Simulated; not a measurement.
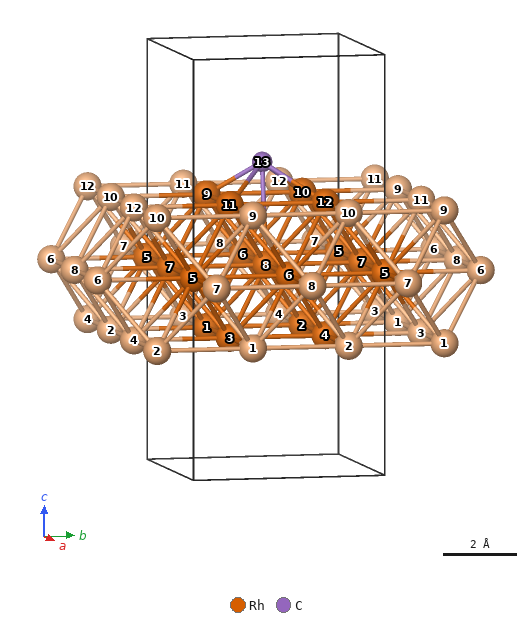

The starting structure (ball-and-stick view of the cell of the calculation, with the vacuum cut short, seen slightly off an axis; neighbours outside the cell are drawn fainter; atoms are numbered from 1 in the order of the input). An atom can appear more than once, as a periodic image. Near neighbours in the periodic cell (some may lie outside the picture): Rh has 8 Rh at 2.65 to 2.71 Å; Rh has 12 Rh at 2.65 to 2.71 Å; Rh has 1 C at 2.83 Å and 12 Rh at 2.65 to 2.71 Å; Rh has 1 C at 1.89 to 2.45 Å and 8 Rh at 2.65 to 2.71 Å; C has 5 Rh at 1.89 to 2.83 Å.

## Geometry relaxation of Rh$_{12}$C (part 1 of 2)

The run: geometry relaxation of Rh$_{12}$C (slab, 13 atoms in the cell). Method and program: DFT PBE, scalar-relativistic, plane waves, PAW, PAW set soft_1, no spin polarisation.

The structure derives from an entry of the Crystallography Open Database. The input holds or restrains some coordinates. Forces given for the steps count only the free coordinates. Figures and captions count atoms from 1; the log counts them from 0 in places.

The input:
```yaml
crystal:
  lattice:
    - [5.4165863251, 0.0, 0.0]
    - [0.0, 5.4165863251, 0.0]
    - [0.0, 0.0, 19.173739469]
  atoms:
    - { symbol: Rh, position: [0.25, 0.25, 0.2086186686] }
    - { symbol: Rh, position: [0.25, 0.75, 0.2086186686] }
    - { symbol: Rh, position: [0.75, 0.25, 0.2086186686] }
    - { symbol: Rh, position: [0.75, 0.75, 0.2086186686] }
    - { symbol: Rh, position: [0.0, 0.0, 0.3044995961] }
    - { symbol: Rh, position: [0.0, 0.5, 0.3044995961] }
    - { symbol: Rh, position: [0.5, 0.0, 0.3044995961] }
    - { symbol: Rh, position: [0.5, 0.5, 0.3044995961] }
    - { symbol: Rh, position: [0.25, 0.25, 0.4002213278] }
    - { symbol: Rh, position: [0.25, 0.75, 0.4002213278] }
    - { symbol: Rh, position: [0.75, 0.25, 0.4002213278] }
    - { symbol: Rh, position: [0.75, 0.75, 0.4002213278] }
    - { symbol: C, position: [0.4166666667, 0.5, 0.4502898083] }
basis:
  ecutwfc: 420
kpoints:
  mp_grid: { grid: [5, 5, 1] }
hamiltonian:
  xc: pbe
  pseudopotentials: { kind: paw, paw: { folder: soft_1 } }
scf:
  occupations: { method: gaussian, width: 0.1 }
output:
  forces: true
  eigenvalues: true
relax:
  adjacent_minimum: "off"
  f_tol: 0.025
  max_steps: 16
  constraints:
    - { sites: [0, 1, 2, 3, 4, 5, 6, 7, 8, 9, 10, 11] }
    - { sites: [12], fix: xy }
efield:
  axis: 3
  dipole_correction: true
  ramp_width: 0.04
```

Launched with:
```bash
dft run input.yaml --threads 4 --pin off --max-ram 12288MiB --backend cpu --events-out ev --progress --plain --runs-dir out
```

What the program printed:
```
Engine: dft, aarch64-unknown-linux-gnu
Pseudopotentials: kind: paw
Pseudopotential: Rh, paw, valence charge 17, recommended cutoff 420 eV (normal), [file]
Pseudopotential: C, paw, valence charge 4, recommended cutoff 420 eV (normal), [file]
Functional definition: PBE
  parameter kappa = 0.804
  parameter beta = 0.06672455060314922
  exchange = pbe_x(kappa = kappa, mu = beta*pi^2/3)
  correlation = pbe_c(beta = beta)
Crystal: 13 atoms, lattice volume = 562.546 Å³
Basis set: ecut = 420 eV, 10949 PW (Γ), exchange–correlation on 80×80×270 points (8 copies of the dense FFT grid, shifted against one another)
Bands: 125, of which v1, the nominal top of the filled ones, is band 104 counted from 1 (103 counted from 0)
Symmetry: 2 space group operations
Space group: Pm (ITA 6), of the structure as read, at distance tolerance 8.3e-5 Å
k-points: 9 of 25 (time reversal used)
Non-local potential: Rh, projectors of the file, l = 0: 3, l = 1: 2, l = 2: 2, l = 3: 1
Non-local potential: C, projectors of the file, l = 0: 2, l = 1: 2, l = 2: 1
PAW form: soft (Blöchl's): semilocal exchange-correlation on the pseudo side does not see the compensation charge
PAW one-centre angular grid: Rh, 590 points (default); XC on 64 Gauss nodes
PAW one-centre angular grid: C, 110 points (default); XC on 64 Gauss nodes
Initial density: superposition of atomic densities (neutral atoms: chi_scale 0, normalization atom)
Initial wavefunctions: pseudopotential atomic-orbital guess
Functional: x = pbe(κ = 0.804, μ = 0.2195149727645171), c = pbe(β = 0.06672455060314922)
SCF iter   1: F=—  HF=-77083.395184 eV  |F-HF|=—  |Δ(HF+E_count)|=         —  Δρ=6.20e-2  dr2=2.74e1  ethr=3.10e-3  p=0.000 e·Å  D=1.19e-5 V/Å  ΔV_dip=-0.00 eV  dr2_dipole=8.22e-1  V_vac-E_F(+/−)=5.79/5.79 eV  ⟨swp⟩=9.0  Hψ=4960  notcnv=0  defer=11
efield: sawtooth ramp at fractional position 0.8095 (placed from the atoms, in the widest stretch of the axis that holds none; the zero of the levels goes with the place), width 0.0400; the density the first Hamiltonian is built on has a dipole p = 0.000 e·Å; the dipole correction subtracts the counter field D = 1.19e-5 V/Å, which shifts the + side's vacuum level by -0.00 eV against the − side's; the planar-averaged density in the ramp window peaks in size at 4.8e-5 e/Å³
preconditioner: auto → LDOS  [metal: Δε(μ)=0.012 eV  Ē_g=5.448 eV  σ=0.100 eV  W_gap=0.07  n_scr=102 (ndim 8)  ℏωp=16.6 eV  f_vac=0.610  D(μ)=15.17/eV (n_scr^D=92)  β→1.0]
SCF iter   2: F=—  HF=-77087.414019 eV  |F-HF|=—  |Δ(HF+E_count)|=    4.02e0  Δρ=7.63e-2  dr2=3.78e1  ethr=3.10e-3  p=-0.102 e·Å  D=-3.29e-2 V/Å  ΔV_dip=0.63 eV  dr2_dipole=1.21e-1  V_vac-E_F(+/−)=5.65/5.02 eV  ⟨swp⟩=3.9  Hψ=2947  notcnv=0  defer=93
SCF iter   3: F=—  HF=-77077.339759 eV  |F-HF|=—  |Δ(HF+E_count)|=    1.01e1  Δρ=1.68e-2  dr2=1.61e0  ethr=3.10e-3  p=-0.061 e·Å  D=-1.96e-2 V/Å  ΔV_dip=0.38 eV  dr2_dipole=6.59e-3  V_vac-E_F(+/−)=5.61/5.23 eV  ⟨swp⟩=2.9  Hψ=2538  notcnv=0  defer=86
SCF iter   4: F=—  HF=-77076.912814 eV  |F-HF|=—  |Δ(HF+E_count)|=   4.27e-1  Δρ=2.49e-3  dr2=7.32e-2  ethr=7.74e-4  p=-0.062 e·Å  D=-1.99e-2 V/Å  ΔV_dip=0.38 eV  dr2_dipole=1.50e-2  V_vac-E_F(+/−)=5.52/5.14 eV  ⟨swp⟩=3.2  Hψ=2302  notcnv=0  defer=83
SCF iter   5: F=—  HF=-77076.908929 eV  |F-HF|=—  |Δ(HF+E_count)|=   3.88e-3  Δρ=7.95e-4  dr2=6.59e-3  ethr=3.52e-5  p=-0.071 e·Å  D=-2.28e-2 V/Å  ΔV_dip=0.44 eV  dr2_dipole=2.86e-4  V_vac-E_F(+/−)=5.50/5.06 eV  ⟨swp⟩=2.4  Hψ=1866  notcnv=0  defer=83
SCF iter   6: F=—  HF=-77076.908870 eV  |F-HF|=—  |Δ(HF+E_count)|=   5.88e-5  Δρ=3.68e-4  dr2=1.72e-3  ethr=3.17e-6  p=-0.074 e·Å  D=-2.37e-2 V/Å  ΔV_dip=0.45 eV  dr2_dipole=1.33e-4  V_vac-E_F(+/−)=5.48/5.02 eV  ⟨swp⟩=3.1  Hψ=2151  notcnv=0  defer=83
SCF iter   7: F=—  HF=-77076.908733 eV  |F-HF|=—  |Δ(HF+E_count)|=   1.37e-4  Δρ=1.44e-4  dr2=2.66e-4  ethr=8.28e-7  p=-0.076 e·Å  D=-2.45e-2 V/Å  ΔV_dip=0.47 eV  dr2_dipole=9.91e-6  V_vac-E_F(+/−)=5.47/5.00 eV  ⟨swp⟩=2.6  Hψ=1789  notcnv=0  defer=83
SCF iter   8: F=—  HF=-77076.908712 eV  |F-HF|=—  |Δ(HF+E_count)|=   2.06e-5  Δρ=4.96e-5  dr2=2.91e-5  ethr=1.28e-7  p=-0.077 e·Å  D=-2.49e-2 V/Å  ΔV_dip=0.48 eV  dr2_dipole=2.74e-8  V_vac-E_F(+/−)=5.47/4.99 eV  ⟨swp⟩=2.2  Hψ=1671  notcnv=0  defer=83
SCF iter   9: F=-77076.908725 eV  HF=-77076.908725 eV  |F-HF|=1.98e-7  |Δ(HF+E_count)|=   1.27e-5  Δρ=2.13e-5  dr2=5.70e-6  ethr=7.51e-9  p=-0.078 e·Å  D=-2.51e-2 V/Å  ΔV_dip=0.48 eV  dr2_dipole=2.10e-8  V_vac-E_F(+/−)=5.47/4.99 eV  ⟨swp⟩=17.1  Hψ=5446  notcnv=0
SCF 1 converged in 9 iterations: F = -77076.908725 eV  dr2 = 5.70e-6
  greatest PAW one-centre occupation: 1.000 electrons in one spin orbital (limit 2), on the Rh atom at site 6 (counted from 0), in its partial waves of l = 0
relax step   1: F+E_penalty+E_count = -77076.90872485 eV  Δ(F+E_penalty+E_count) = +0.000e0 eV  max|allowed force component| = 8.651e-1 eV/Å  Δτ_max = 0.0000 Å  (9 SCF iters, dr2 threshold 1.56e-5 eV, accepted)
Initial density: handed on by an earlier stage of this run
Initial wavefunctions: those handed on with the density
iter 1 solved again at ethr=2.90e-6 eV; its pass at ethr=3.10e-3 eV (dr2=6.03e-3 eV) is discarded
SCF iter   1: F=—  HF=-77076.938105 eV  |F-HF|=—  |Δ(HF+E_count)|=         —  Δρ=1.06e-3  dr2=6.55e-3  ethr=2.90e-6  p=-0.078 e·Å  D=-2.51e-2 V/Å  ΔV_dip=0.48 eV  dr2_dipole=1.14e-4  V_vac-E_F(+/−)=5.47/4.99 eV  ⟨swp⟩=2.1  Hψ=3186  notcnv=0  defer=90
efield: sawtooth ramp at fractional position 0.8095 (handed on by an earlier solve), width 0.0400; the density the first Hamiltonian is built on has a dipole p = -0.078 e·Å; the dipole correction subtracts the counter field D = -2.51e-2 V/Å, which shifts the + side's vacuum level by +0.48 eV against the − side's; the planar-averaged density in the ramp window peaks in size at 4.9e-5 e/Å³
preconditioner: auto → LDOS  [metal: Δε(μ)=0.021 eV  Ē_g=5.260 eV  σ=0.100 eV  W_gap=0.12  n_scr=102 (ndim 8)  ℏωp=16.6 eV  f_vac=0.616  D(μ)=18.18/eV (n_scr^D=130)  β→1.0]
SCF iter   2: F=—  HF=-77076.937966 eV  |F-HF|=—  |Δ(HF+E_count)|=   1.39e-4  Δρ=7.36e-4  dr2=5.43e-3  ethr=2.90e-6  p=-0.072 e·Å  D=-2.32e-2 V/Å  ΔV_dip=0.44 eV  dr2_dipole=2.29e-6  V_vac-E_F(+/−)=5.44/4.99 eV  ⟨swp⟩=3.0  Hψ=2018  notcnv=0  defer=90
SCF iter   3: F=—  HF=-77076.936772 eV  |F-HF|=—  |Δ(HF+E_count)|=   1.19e-3  Δρ=1.99e-4  dr2=5.55e-4  ethr=2.61e-6  p=-0.074 e·Å  D=-2.37e-2 V/Å  ΔV_dip=0.45 eV  dr2_dipole=4.03e-5  V_vac-E_F(+/−)=5.45/4.99 eV  ⟨swp⟩=2.3  Hψ=1865  notcnv=0  defer=90
SCF iter   4: F=—  HF=-77076.936683 eV  |F-HF|=—  |Δ(HF+E_count)|=   8.87e-5  Δρ=5.61e-5  dr2=5.70e-5  ethr=2.67e-7  p=-0.074 e·Å  D=-2.36e-2 V/Å  ΔV_dip=0.45 eV  dr2_dipole=9.43e-6  V_vac-E_F(+/−)=5.45/4.99 eV  ⟨swp⟩=3.0  Hψ=1916  notcnv=0  defer=90
SCF iter   5: F=-77076.936686 eV  HF=-77076.936688 eV  |F-HF|=2.33e-6  |Δ(HF+E_count)|=   5.06e-6  Δρ=2.20e-5  dr2=5.26e-6  ethr=2.25e-8  p=-0.073 e·Å  D=-2.36e-2 V/Å  ΔV_dip=0.45 eV  dr2_dipole=2.24e-7  V_vac-E_F(+/−)=5.45/4.99 eV  ⟨swp⟩=14.0  Hψ=5022  notcnv=0
SCF 2 converged in 5 iterations: F = -77076.936686 eV  dr2 = 5.26e-6
relax step   2: F+E_penalty+E_count = -77076.93668595 eV  Δ(F+E_penalty+E_count) = -2.796e-2 eV  max|allowed force component| = 4.397e-1 eV/Å  Δτ_max = 0.0428 Å  (5 SCF iters, dr2 threshold 4.68e-5 eV, accepted)
SCF iter   1: F=—  HF=-77076.948310 eV  |F-HF|=—  |Δ(HF+E_count)|=         —  Δρ=1.12e-3  dr2=7.25e-3  ethr=3.30e-5  p=-0.073 e·Å  D=-2.36e-2 V/Å  ΔV_dip=0.45 eV  dr2_dipole=8.81e-5  V_vac-E_F(+/−)=5.45/4.99 eV  ⟨swp⟩=2.6  Hψ=2307  notcnv=0  defer=89
efield: sawtooth ramp at fractional position 0.8095 (handed on by an earlier solve), width 0.0400; the density the first Hamiltonian is built on has a dipole p = -0.073 e·Å; the dipole correction subtracts the counter field D = -2.36e-2 V/Å, which shifts the + side's vacuum level by +0.45 eV against the − side's; the planar-averaged density in the ramp window peaks in size at 4.9e-5 e/Å³
preconditioner: auto → LDOS  [metal: Δε(μ)=0.022 eV  Ē_g=5.281 eV  σ=0.100 eV  W_gap=0.12  n_scr=102 (ndim 8)  ℏωp=16.6 eV  f_vac=0.616  D(μ)=18.24/eV (n_scr^D=130)  β→1.0]
SCF iter   2: F=—  HF=-77076.947831 eV  |F-HF|=—  |Δ(HF+E_count)|=   4.79e-4  Δρ=7.94e-4  dr2=6.38e-3  ethr=3.49e-6  p=-0.067 e·Å  D=-2.14e-2 V/Å  ΔV_dip=0.41 eV  dr2_dipole=9.15e-6  V_vac-E_F(+/−)=5.41/5.00 eV  ⟨swp⟩=3.0  Hψ=2517  notcnv=0  defer=90
SCF iter   3: F=—  HF=-77076.946402 eV  |F-HF|=—  |Δ(HF+E_count)|=   1.43e-3  Δρ=2.07e-4  dr2=6.34e-4  ethr=3.07e-6  p=-0.068 e·Å  D=-2.20e-2 V/Å  ΔV_dip=0.42 eV  dr2_dipole=5.81e-5  V_vac-E_F(+/−)=5.42/5.00 eV  ⟨swp⟩=2.2  Hψ=1862  notcnv=0  defer=90
SCF iter   4: F=—  HF=-77076.946313 eV  |F-HF|=—  |Δ(HF+E_count)|=   8.85e-5  Δρ=6.53e-5  dr2=7.98e-5  ethr=3.05e-7  p=-0.068 e·Å  D=-2.20e-2 V/Å  ΔV_dip=0.42 eV  dr2_dipole=1.24e-5  V_vac-E_F(+/−)=5.42/5.00 eV  ⟨swp⟩=3.0  Hψ=1729  notcnv=0  defer=90
SCF iter   5: F=-77076.946315 eV  HF=-77076.946319 eV  |F-HF|=3.73e-6  |Δ(HF+E_count)|=   5.76e-6  Δρ=2.59e-5  dr2=7.57e-6  ethr=5.81e-9  p=-0.068 e·Å  D=-2.19e-2 V/Å  ΔV_dip=0.42 eV  dr2_dipole=1.43e-7  V_vac-E_F(+/−)=5.42/5.00 eV  ⟨swp⟩=13.0  Hψ=5748  notcnv=0
SCF 3 converged in 5 iterations: F = -77076.946315 eV  dr2 = 7.57e-6
relax step   3: F+E_penalty+E_count = -77076.94631505 eV  Δ(F+E_penalty+E_count) = -9.629e-3 eV  max|allowed force component| = 1.466e-4 eV/Å  Δτ_max = 0.0438 Å  (5 SCF iters, dr2 threshold 1.21e-5 eV, accepted)
iter 1 solved again at ethr=3.65e-9 eV; its pass at ethr=3.10e-3 eV (dr2=7.59e-6 eV) is discarded
SCF iter   1: F=—  HF=-77076.946218 eV  |F-HF|=—  |Δ(HF+E_count)|=         —  Δρ=2.60e-5  dr2=7.60e-6  ethr=3.65e-9  p=-0.068 e·Å  D=-2.19e-2 V/Å  ΔV_dip=0.42 eV  dr2_dipole=1.45e-7  V_vac-E_F(+/−)=5.42/5.00 eV  ⟨swp⟩=1.0  Hψ=2664  notcnv=0
efield: sawtooth ramp at fractional position 0.8095 (handed on by an earlier solve), width 0.0400; the density the first Hamiltonian is built on has a dipole p = -0.068 e·Å; the dipole correction subtracts the counter field D = -2.19e-2 V/Å, which shifts the + side's vacuum level by +0.42 eV against the − side's; the planar-averaged density in the ramp window peaks in size at 4.9e-5 e/Å³
preconditioner: auto → LDOS  [metal: Δε(μ)=0.022 eV  Ē_g=5.278 eV  σ=0.100 eV  W_gap=0.12  n_scr=102 (ndim 8)  ℏωp=16.6 eV  f_vac=0.617  D(μ)=18.24/eV (n_scr^D=130)  β→1.0]
SCF iter   2: F=—  HF=-77076.946323 eV  |F-HF|=—  |Δ(HF+E_count)|=   1.05e-4  Δρ=3.23e-5  dr2=1.48e-5  ethr=3.65e-9  p=-0.068 e·Å  D=-2.19e-2 V/Å  ΔV_dip=0.42 eV  dr2_dipole=7.04e-8  V_vac-E_F(+/−)=5.42/5.00 eV  ⟨swp⟩=3.4  Hψ=2443  notcnv=0
SCF iter   3: F=—  HF=-77076.946320 eV  |F-HF|=—  |Δ(HF+E_count)|=   3.21e-6  Δρ=5.22e-6  dr2=3.46e-7  ethr=3.65e-9  p=-0.068 e·Å  D=-2.19e-2 V/Å  ΔV_dip=0.42 eV  dr2_dipole=1.68e-8  V_vac-E_F(+/−)=5.42/5.00 eV  ⟨swp⟩=2.0  Hψ=1710  notcnv=0
SCF iter   4: F=-77076.946320 eV  HF=-77076.946320 eV  |F-HF|=3.25e-8  |Δ(HF+E_count)|=   9.99e-8  Δρ=3.33e-6  dr2=9.40e-8  ethr=4.81e-11  p=-0.068 e·Å  D=-2.19e-2 V/Å  ΔV_dip=0.42 eV  dr2_dipole=4.38e-9  V_vac-E_F(+/−)=5.42/5.00 eV  ⟨swp⟩=11.3  Hψ=5173  notcnv=0
SCF 4 converged in 4 iterations: F = -77076.946320 eV  dr2 = 9.40e-8
relax step   4: F+E_penalty+E_count = -77076.94632009 eV  Δ(F+E_penalty+E_count) = -5.039e-6 eV  max|allowed force component| = 4.293e-4 eV/Å  Δτ_max = 0.0000 Å  (4 SCF iters, accepted)
```

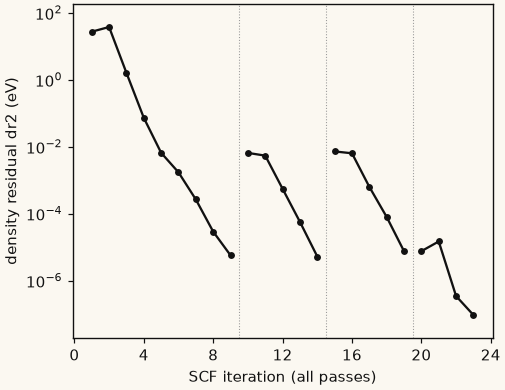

Convergence of the self-consistent field: density residual dr2 against the SCF iteration. The dotted lines part the SCF passes of the relaxation: geometry steps, rejected trials and re-solves on a re-selected basis. The passes take 9, 5, 5 and 4 iterations.

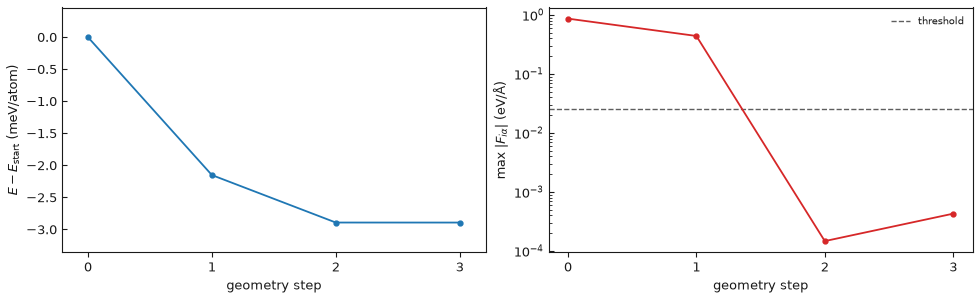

Progress of the restrained relaxation, step by step (the first geometry is step 0 here and step 1 in the log).

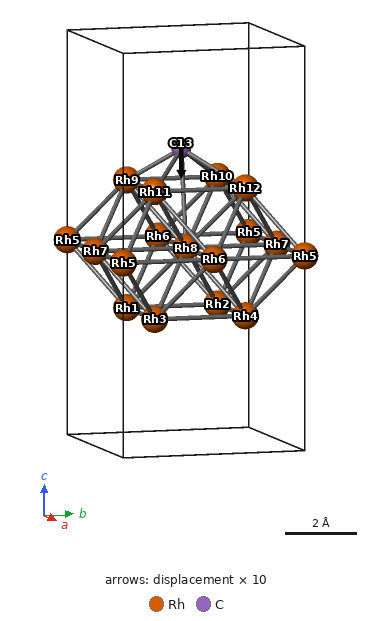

The starting structure with the displacements as black arrows, magnified 10 times (ball-and-stick view of the cell of the calculation, with the vacuum cut short, seen slightly off an axis). Over 3 geometry steps the energy falls by 2.9 meV per atom. Largest force component: 0.87 eV/Å at the start, 0.00043 eV/Å at the end. The atom that moves furthest is C13 (0.087 Å). Rh stays in place. The lattice vectors keep their values. Distances before and after: Rh8–C13 2.832 → 2.746 Å, Rh10–C13 1.890 → 1.847 Å, Rh11–C13 2.453 → 2.420 Å. Among the angles that change: Rh9–C13–Rh12 123.3° → 127.2°, Rh9–C13–Rh10 91.6° → 94.3°, Rh8–C13–Rh9 64.8° → 67.3°. (Atoms are counted from 1 in the order of the input.)

```
SCF converged after 4 iterations
Free energy (F): -77076.946320 eV
Harris-Foulkes:  -77076.946320 eV  (|F-HF|=3.25e-8)
Internal energy: -77076.855123 eV  (E = F + TS)
E sigma→0 (E₀):  -77076.900721 eV
Entropy (-TS):   -0.091197 eV (-7.015 meV/atom)
Fermi energy:    3.089353 eV
Dipole field:    D = -0.021807 V/Å  (p = -0.067793 e·Å, saw-weighted, corrected)
Work function:   Φ+ = 5.4175 eV   Φ− = 4.9993 eV
Levels:          The Fermi level and band energies are counted from a zero that moves with the ramp; work functions are not
--- Per-component energies (eV) ---
  E_band       = -4907.066500
  E_kinetic    = 6518.273440
  E_local      = -236635.087939  (includes V_loc(G=0)·N_el)
  E_nonlocal   = 3616.110826
  E_hartree    = 114077.014318
  E_xc         = -2455.574042
  E_vxc        = -3078.640454  (∫ρ·V_xc dr)
  E_paw        = -43343.369281  (= ΣΔE_a)
  E_vpaw       = -3479.809579  (= ΣTr[D̂ρ^β])
  E_aug_tail   = 0.000698  (compensation charges beyond the density's cutoff)
  E_efield     = 0.000739  (sawtooth field / dipole correction)
  E_vefield    = -1.937024  (∫n·V_field dr)
  E_ewald      = 81145.776117
  E_smearing   = -0.091197  (= −TS)
  E_closure    = 0.000000  (closes the sum)
  Σ components = -77076.946320   (vs F -77076.946320, Δ=0.00e0)
```

Run time: the PBE relaxation behind this (13 atoms in its input) took 2.1 min of wall time on 4 threads of Arm Neoverse N1, with a peak memory of 1.7 GiB. The host was shared with other jobs. The program was a development build.
